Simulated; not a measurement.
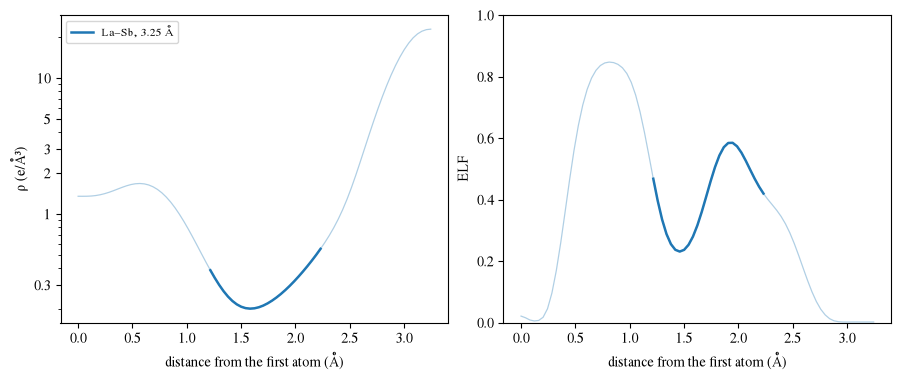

*LaSb. Valence pseudo-density and electron localisation function along straight lines between neighbouring atoms. Thin, pale parts lie inside the atomic spheres.*

Space group Fm-3m.

Method: Kohn-Sham DFT of a periodic cell, PBEsol, built-in PAW.

Core electrons are frozen (PAW), and the valence fields are smoothed inside the atomic spheres.

**What can be read from the curves?**

La–Sb (3.25 Å): ρ at the midpoint is about 0.2 e/Å³; the ELF peaks at about 0.60 in the valence shell of Sb, 1.3 Å from its nucleus, and drops to about 0.25 between the two atoms; no shared electron pair shows on this line.

Timing: a run of the PBEsol band structure behind this took 6.4 s of wall time on one thread of Intel Xeon at 2.3 GHz. Shared host; development build.
